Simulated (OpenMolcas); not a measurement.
# Ti³⁺: multiconfigurational calculation

- system: Ti³⁺, among 6 point charges of −1 e at 2.11 Å, octahedron (Oh), whose field is part of the energies.
- method: state-averaged SS-CASPT2, IPEA shift 0.25, imaginary shift 0.1 hartree, closed shells 3s 3p correlated, active space 1 electron in the shell 3d, basis ANO-RCC-VDZP, DKH2 scalar Hamiltonian, spin-orbit coupling by RASSI with atomic mean-field integrals (OpenMolcas)

## The input
```
&GATEWAY
Coord
1

Ti 0.0 0.0 0.0
Basis=ANO-RCC-VDZP
Group=XYZ
NoMove
AngMom=0.0 0.0 0.0
AMFI
XField
3 Angstrom 0
2.110000 0.000000 0.000000 -1.000000
0.000000 2.110000 0.000000 -1.000000
0.000000 0.000000 2.110000 -1.000000
&SEWARD
&RASSCF
FileOrb=start.orb
Symmetry=1
Spin=2
nActEl=1 0 0
Inactive=3 6
Ras2=5 0
CIRoot=5 5 1
SDav=5
CIMx=300
Iter=120 100
PrWF=0.3
OrbListing=Nothing
MaxOrb=0
>>> COPY $Project.JobIph JOB001
&RASSI
NrOfJobIphs=1 5
1 2 3 4 5
IphNames
JOB001
EJob
SpinOrbit
DIPRint=1.0
SOCoupling=1000.0
Subsets=2
Property=9
'ANGMOM' 1 'ANGMOM' 2 'ANGMOM' 3 'MLTPL  1' 1 'MLTPL  1' 2 'MLTPL  1' 3
'AMFI' 1 'AMFI' 2 'AMFI' 3
SOProperty=3
'ANGMOM' 1 'ANGMOM' 2 'ANGMOM' 3
>>> COPY JOB001 $Project.JobIph
&CASPT2
Multistate=5 1 2 3 4 5
NoMult
Frozen=2 3
IPEA=0.25
Imaginary=0.1
MaxIter=60
WThr=0.0 0.3 0.05
PrWF=0.5
NoMix
```

The file start.orb holds starting orbitals from an earlier step. A driver script formed the levels outside the program, from RASSI's spin-orbit matrix and the CASPT2 energies (for multi-state variants, the effective Hamiltonian), averaged over the components of each term or state. The log and the time are those of the CASPT2 step.

## Log (extracts)
```
--- CASPT2 ---
Orbital specifications:
      -----------------------

      Symmetry species                           1   2
                                                ag  au
      Frozen orbitals                            2   3
      Inactive orbitals                          1   3
      Active orbitals                            5   0
      Secondary orbitals                         7  13
      Deleted orbitals                           0   0
      Number of basis functions                 15  19
Type of calculation                        SS-CASPT2
      Fock operator                              state-specific
      IPEA shift                                 0.25
      Real shift                                 0.00
      Imaginary shift                            0.10
      The input orbitals will be transformed to quasi-canonical
Reference energy:        -855.6008043489
      E2 (Non-variational):      -0.2083004865
      Shift correction:          -0.0000857117
      E2 (Variational):          -0.2083861982
      Total energy:            -855.8091905472
      Residual norm:              0.0000007937
      Reference weight:           0.96087
      Contributions to the CASPT2 correlation energy
      Active & Virtual Only:         -0.0000000000
      One Inactive Excited:          -0.0397784577
      Two Inactive Excited:          -0.1685220288
Reference energy:        -855.6008043489
      E2 (Non-variational):      -0.2083038683
      Shift correction:          -0.0000857190
      E2 (Variational):          -0.2083895873
      Total energy:            -855.8091939362
      Residual norm:              0.0000007946
      Reference weight:           0.96087
      Contributions to the CASPT2 correlation energy
      Active & Virtual Only:         -0.0000000000
      One Inactive Excited:          -0.0397818312
      Two Inactive Excited:          -0.1685220371
::    CASPT2 Root  1     Total energy:   -855.80919055
::    CASPT2 Root  2     Total energy:   -855.80919394
::    CASPT2 Root  3     Total energy:   -855.80919514
::    CASPT2 Root  4     Total energy:   -855.79535670
::    CASPT2 Root  5     Total energy:   -855.79543599
```

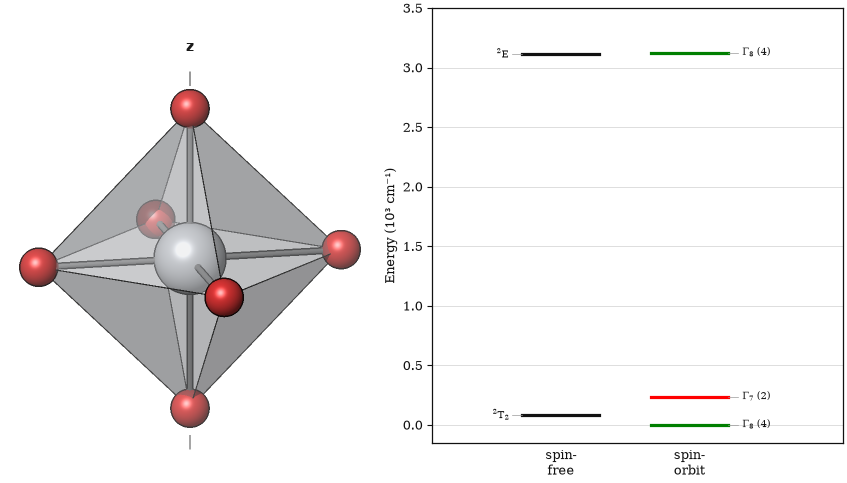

*Ti³⁺ (3d) among 6 point charges of −1 e at 2.11 Å, arranged as: octahedron (Oh), with its levels. Labels give the representation in O, Td, D4 or D3 as the site allows (double group for half-integer spin) where it could be assigned and, in brackets, the degeneracy; spin-free states, where drawn, share the zero of the spin-orbit levels.*

The ground level is Γ₈, 4-fold degenerate, 100 % from states of spin multiplicity 2. The next level lies at 235 cm⁻¹ (Γ₇). The lowest spin-free state is ²T₂, from the free-ion D term; of the same spin there follows at 3,030 cm⁻¹ (²E) above it. A ligand-field fit to the spin-free states gives |10Dq| = 3,030 cm⁻¹.

## Summary

| quantity | value |
| --- | --- |
| outcome | converged |
| energy of the lowest spin-free term | −855.80919 hartree |
| energy of the lowest spin-orbit level | −855.80958 hartree |
| CASPT2 correlation energy | −0.2084 hartree |
| largest spread among components of a term | 17.4 cm⁻¹ |
| lowest reference weight | 0.961 |
| hardware | 1 CPU thread, shared host |
| wall time | 0.67 s |

## Remarks

Caveats: point charges lack covalency, field too small at true ligand charges.
